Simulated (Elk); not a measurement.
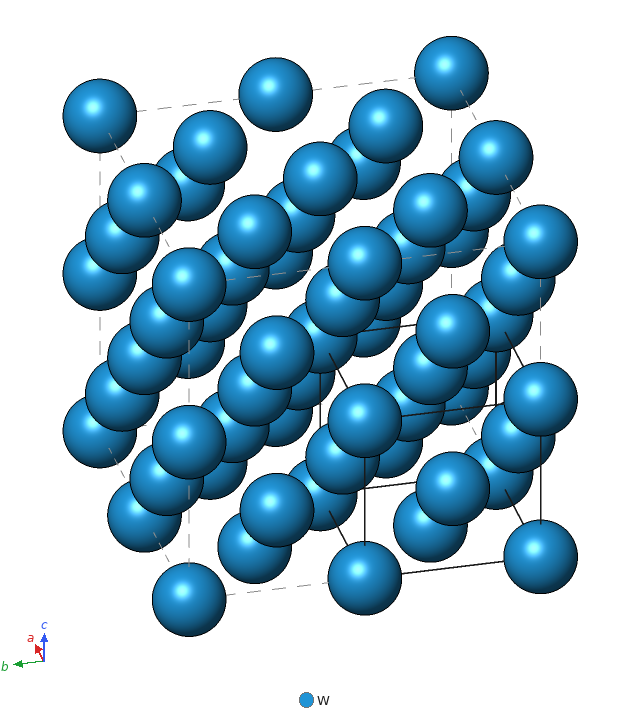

Spheres-only drawing of the structure, looking from a general direction. The solid frame is a single drawn cell (a repeat of the simulation cell) within a 2×2×2 block. Cell: a = 4.060 Å, b = 4.060 Å, c = 4.019 Å, α = 90.00°, β = 90.00°, γ = 90.00°.

What is this?

- The element is tungsten.
- Strictly the space group is I4/mmm (No. 139, within 0.01 Å). It is a distorted form of a face-centred cubic structure, space group Fm-3m (No. 225) within 0.25 Å: face-centred cubic (Cu type).
- The cell holds four atoms.
- W is linked to twelve W in a cuboctahedral arrangement at about 2.9 Å.

It goes back to a structure as deposited in the Crystallography Open Database. The cell was then strained or its atoms displaced on purpose. Elk was used for an electronic-structure calculation on it.

Time and hardware: the Elk run behind this took 72 s (wall time) on one thread of Arm Neoverse N1. Command: `OMP_NUM_THREADS=1 elk`. The host was shared with other jobs.
